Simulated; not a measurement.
# The series with 12 electrons, Mg to Bh⁹⁵⁺

Aim: how levels and radii change as the nucleus grows at a fixed number of electrons, each ion in its NIST ground configuration.

Method: scalar-relativistic Kohn-Sham, r2SCAN, spin-polarised, spherical densities, finite nucleus. Code: a radial shooting solver on a logarithmic mesh, Libxc functionals.

### 1 The system

* electrons: 12
* ions: Mg, Cl⁵⁺, Ti¹⁰⁺, Co¹⁵⁺, Ge²⁰⁺, Rb²⁵⁺, Mo³⁰⁺, Ag³⁵⁺, Te⁴⁰⁺, La⁴⁵⁺, Sm⁵⁰⁺, Ho⁵⁵⁺, Hf⁶⁰⁺, Ir⁶⁵⁺, Pb⁷⁰⁺, Fr⁷⁵⁺, U⁸⁰⁺, Bk⁸⁵⁺, No⁹⁰⁺, Bh⁹⁵⁺
* configuration: NIST ground configuration of each

In the logs a row gives level, spin channel, occupation and eigenvalue; Etot, Ekin, Encl (electron-nucleus), Eh (Hartree) and Exc are energies, all in hartree; err is the last residual, it the number of iterations.

### 2 Mg, [Ne] 3s2

Settings of this run:

```text
Z 12
configuration [Ne] 3s2
relativity scalar-relativistic
functional r2scan,r2scan
spin polarised
nucleus finite rms 3.057 fm
c 137.035999084
```

Log:

```text
1s      1   1.0000         -46.63268030
2s      1   1.0000          -3.05075177
2p      1   3.0000          -1.76873805
3s      1   1.0000          -0.17706775
1s      2   1.0000         -46.63268030
2s      2   1.0000          -3.05075177
2p      2   3.0000          -1.76873805
3s      2   1.0000          -0.17706775
Etot -200.3707102200415
Ekin 200.61256443459752
Encl -480.52045456226847
Eh 95.97878051527613
Exc -16.441600607646688
err 1.1027578547633559e-06
it 15
```

The top filled level is 3s, -4.818 eV.

Sizes of the orbitals, from the radial functions (bohr):

```csv
level,occupation,energy (eV),<r>,outermost maximum (interpolated),90 % within,nodes
1s,2,-1268.9,0.1306,0.0851,0.233,0
2s,2,-83.015,0.6941,0.546,1.10,1
2p,6,-48.130,0.6872,0.480,1.17,0
3s,2,-4.818,3.177,2.57,4.89,2
```

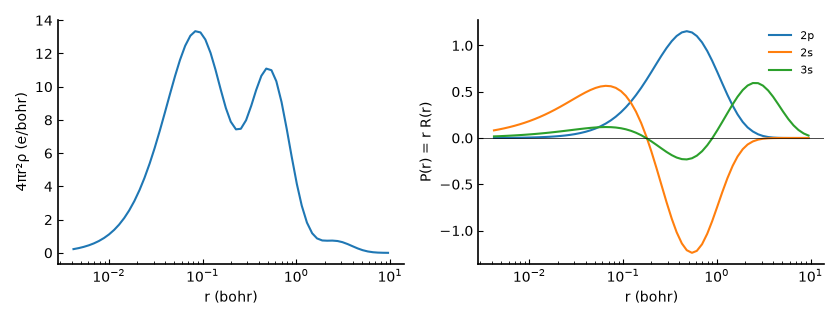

Left: shells in the radial density. Right: radial functions of the outer levels.

### 3 Cl⁵⁺, [Ne] 3s2

Settings of this run:

```text
Z 17
configuration [Ne] 3s2 3p0 4s0 3d0
relativity scalar-relativistic
functional r2scan,r2scan
spin polarised
nucleus finite rms 3.3654 fm
c 137.035999084
```

Log:

```text
1s      1   1.0000        -104.89285014
2s      1   1.0000         -12.57714645
2p      1   3.0000         -10.26634934
3s      1   1.0000          -3.29517064
3p      1   0.0000          -2.72901850
4s      1   0.0000          -1.24455121
3d      1   0.0000          -1.92809517
1s      2   1.0000        -104.89285014
2s      2   1.0000         -12.57714645
2p      2   3.0000         -10.26634934
3s      2   1.0000          -3.29517064
3p      2   0.0000          -2.72901850
4s      2   0.0000          -1.24455121
3d      2   0.0000          -1.92809517
Etot -454.337769546543
Ekin 456.5674665555822
Encl -1045.69918792289
Eh 160.74188249789688
Exc -25.94793067713213
err 1.3975771473147648e-06
it 12
```

Highest occupied level: 3s at -89.666 eV.

### 4 Ti¹⁰⁺, [Ne] 3s2

Settings of this run:

```text
Z 22
configuration [Ne] 3s2 3p0 4s0 3d0
relativity scalar-relativistic
functional r2scan,r2scan
spin polarised
nucleus finite rms 3.5921 fm
c 137.035999084
```

Log:

```text
1s      1   1.0000        -188.81254638
2s      1   1.0000         -28.62821350
2p      1   3.0000         -25.19237610
3s      1   1.0000          -9.34028937
3p      1   0.0000          -8.34086167
4s      1   0.0000          -4.20557778
3d      1   0.0000          -6.91259268
1s      2   1.0000        -188.81254638
2s      2   1.0000         -28.62821350
2p      2   3.0000         -25.19237610
3s      2   1.0000          -9.34028937
3p      2   0.0000          -8.34086167
4s      2   0.0000          -4.20557778
3d      2   0.0000          -6.91259268
Etot -815.9621729968921
Ekin 823.4485294986722
Encl -1828.359434019959
Eh 224.3760749768443
Exc -35.42734345244959
err 1.5995560128103003e-06
it 11
```

The top filled level is 3s, -254.16 eV.

### 5 Co¹⁵⁺, [Ne] 3s2

Settings of this run:

```text
Z 27
configuration [Ne] 3s2 3p0 4s0 3d0
relativity scalar-relativistic
functional r2scan,r2scan
spin polarised
nucleus finite rms 3.7875 fm
c 137.035999084
```

Log:

```text
1s      1   1.0000        -298.64594602
2s      1   1.0000         -51.18532701
2p      1   3.0000         -46.47267593
3s      1   1.0000         -18.25340946
3p      1   0.0000         -16.78667164
4s      1   0.0000          -8.77651071
3d      1   0.0000         -14.73593074
1s      2   1.0000        -298.64594602
2s      2   1.0000         -51.18532701
2p      2   3.0000         -46.47267593
3s      2   1.0000         -18.25340946
3p      2   0.0000         -16.78667164
4s      2   0.0000          -8.77651071
3d      2   0.0000         -14.73593074
Etot -1286.4401008424525
Ekin 1304.8986493024654
Encl -2834.558133798183
Eh 288.1946601214963
Exc -44.975276468231286
err 9.34999755127208e-07
it 11
```

3s is the highest filled level (-496.70 eV).

### 6 Ge²⁰⁺, [Ne] 3s2

Settings of this run:

```text
Z 32
configuration [Ne] 3s2 3p0 4s0 3d0
relativity scalar-relativistic
functional r2scan,r2scan
spin polarised
nucleus finite rms 4.0742 fm
c 137.035999084
```

Log:

```text
1s      1   1.0000        -434.86112363
2s      1   1.0000         -80.36771813
2p      1   3.0000         -74.14030572
3s      1   1.0000         -30.06424129
3p      1   0.0000         -28.06970596
4s      1   0.0000         -14.96360853
3d      1   0.0000         -25.36862740
1s      2   1.0000        -434.86112363
2s      2   1.0000         -80.36771813
2p      2   3.0000         -74.14030572
3s      2   1.0000         -30.06424129
3p      2   0.0000         -28.06970596
4s      2   0.0000         -14.96360853
3d      2   0.0000         -25.36862740
Etot -1867.5409756437825
Ekin 1905.9854997850541
Encl -4071.4407499789195
Eh 352.5467589208074
Exc -54.63248437072488
err 6.096124690533511e-07
it 11
```

The top filled level is 3s, -818.09 eV.

### 7 Rb²⁵⁺, [Ne] 3s2

Settings of this run:

```text
Z 37
configuration [Ne] 3s2 3p0 4s0 3d0
relativity scalar-relativistic
functional r2scan,r2scan
spin polarised
nucleus finite rms 4.2036 fm
c 137.035999084
```

Log:

```text
1s      1   1.0000        -598.07245904
2s      1   1.0000        -116.34915489
2p      1   3.0000        -108.25574307
3s      1   1.0000         -44.82672414
3p      1   0.0000         -42.21156612
4s      1   0.0000         -22.78823553
3d      1   0.0000         -38.80582951
1s      2   1.0000        -598.07245904
2s      2   1.0000        -116.34915489
2p      2   3.0000        -108.25574307
3s      2   1.0000         -44.82672414
3p      2   0.0000         -42.21156612
4s      2   0.0000         -22.78823553
3d      2   0.0000         -38.80582951
Etot -2561.5252179161107
Ekin 2633.2451652196496
Encl -5547.994970659806
Eh 417.6568486926916
Exc -64.43226116864555
err 2.1800235646859143e-07
it 12
```

Highest occupied level: 3s at -1219.8 eV.

### 8 Mo³⁰⁺, [Ne] 3s2

Settings of this run:

```text
Z 42
configuration [Ne] 3s2 3p0 4s0 3d0
relativity scalar-relativistic
functional r2scan,r2scan
spin polarised
nucleus finite rms 4.4091 fm
c 137.035999084
```

Log:

```text
1s      1   1.0000        -789.04258417
2s      1   1.0000        -159.35223029
2p      1   3.0000        -148.89795037
3s      1   1.0000         -62.61281450
3p      1   0.0000         -59.24362496
4s      1   0.0000         -32.28084186
3d      1   0.0000         -55.05172015
1s      2   1.0000        -789.04258417
2s      2   1.0000        -159.35223029
2p      2   3.0000        -148.89795037
3s      2   1.0000         -62.61281450
3p      2   0.0000         -59.24362496
4s      2   0.0000         -32.28084186
3d      2   0.0000         -55.05172015
Etot -3371.164899185626
Ekin 3494.8669165306624
Encl -7275.344985912163
Eh 483.72036613793756
Exc -74.407195942063
err 1.07801096963407e-06
it 12
```

The top filled level is 3s, -1703.8 eV.

### 9 Ag³⁵⁺, [Ne] 3s2

Settings of this run:

```text
Z 47
configuration [Ne] 3s2 3p0 4s0 3d0
relativity scalar-relativistic
functional r2scan,r2scan
spin polarised
nucleus finite rms 4.5454 fm
c 137.035999084
```

Log:

```text
1s      1   1.0000       -1008.70139792
2s      1   1.0000        -209.65217906
2p      1   3.0000        -196.16227267
3s      1   1.0000         -83.51250194
3p      1   0.0000         -79.20506331
4s      1   0.0000         -43.48015089
3d      1   0.0000         -74.11529980
1s      2   1.0000       -1008.70139792
2s      2   1.0000        -209.65217906
2p      2   3.0000        -196.16227267
3s      2   1.0000         -83.51250194
3p      2   0.0000         -79.20506331
4s      2   0.0000         -43.48015089
3d      2   0.0000         -74.11529980
Etot -4299.803099530021
Ekin 4501.010219723037
Encl -9267.15215929687
Eh 550.9305176540522
Exc -84.59167761024095
err 3.3782757378746036e-07
it 12
```

The top filled level is 3s, -2272.5 eV.

### 10 Te⁴⁰⁺, [Ne] 3s2

Settings of this run:

```text
Z 52
configuration [Ne] 3s2 3p0 4s0 3d0
relativity scalar-relativistic
functional r2scan,r2scan
spin polarised
nucleus finite rms 4.7423 fm
c 137.035999084
```

Log:

```text
1s      1   1.0000       -1258.16381516
2s      1   1.0000        -267.58320988
2p      1   3.0000        -250.16000953
3s      1   1.0000        -107.63535979
3p      1   0.0000        -102.14237897
4s      1   0.0000         -56.43351135
3d      1   0.0000         -96.00895230
1s      2   1.0000       -1258.16381516
2s      2   1.0000        -267.58320988
2p      2   3.0000        -250.16000953
3s      2   1.0000        -107.63535979
3p      2   0.0000        -102.14237897
4s      2   0.0000         -56.43351135
3d      2   0.0000         -96.00895230
Etot -5351.412698258345
Ekin 5664.152432287178
Encl -11540.030734207057
Eh 619.4886679589188
Exc -95.02306429738465
err 2.567526738618821e-06
it 10
```

The top filled level is 3s, -2928.9 eV.

### 11 La⁴⁵⁺, [Ne] 3s2

Settings of this run:

```text
Z 57
configuration [Ne] 3s2 3p0 4s0 3d0
relativity scalar-relativistic
functional r2scan,r2scan
spin polarised
nucleus finite rms 4.855 fm
c 137.035999084
```

Log:

```text
1s      1   1.0000       -1538.76984270
2s      1   1.0000        -333.54934920
2p      1   3.0000        -311.01842774
3s      1   1.0000        -135.11356232
3p      1   0.0000        -128.10932968
4s      1   0.0000         -71.19797812
3d      1   0.0000        -120.74783915
1s      2   1.0000       -1538.76984270
2s      2   1.0000        -333.54934920
2p      2   3.0000        -311.01842774
3s      2   1.0000        -135.11356232
3p      2   0.0000        -128.10932968
4s      2   0.0000         -71.19797812
3d      2   0.0000        -120.74783915
Etot -6530.712465766141
Ekin 6999.703839320673
Encl -14114.285978696258
Eh 689.6129760502381
Exc -105.74330244079343
err 5.27709702059749e-06
it 10
```

The top filled level is 3s, -3676.6 eV.

### 12 Sm⁵⁰⁺, [Ne] 3s2

Settings of this run:

```text
Z 62
configuration [Ne] 3s2 3p0 4s0 3d0
relativity scalar-relativistic
functional r2scan,r2scan
spin polarised
nucleus finite rms 5.0819 fm
c 137.035999084
```

Log:

```text
1s      1   1.0000       -1852.10090448
2s      1   1.0000        -408.03444784
2p      1   3.0000        -378.88128505
3s      1   1.0000        -166.10487877
3p      1   0.0000        -157.16715400
4s      1   0.0000         -87.84146447
3d      1   0.0000        -148.34967704
1s      2   1.0000       -1852.10090448
2s      2   1.0000        -408.03444784
2p      2   3.0000        -378.88128505
3s      2   1.0000        -166.10487877
3p      2   0.0000        -157.16715400
4s      2   0.0000         -87.84146447
3d      2   0.0000        -148.34967704
Etot -7843.2318244708395
Ekin 8526.495549831849
Encl -17014.469511826108
Eh 761.5416481658908
Exc -116.7995106424704
err 4.340079684155121e-06
it 10
```

3s is the highest filled level (-4519.9 eV).

[end of part 1 of 2]

Time and hardware: 20 timed runs behind this needed 0.08 to 0.11 s of wall time each (median 0.09 s), on one thread (processor not recorded).
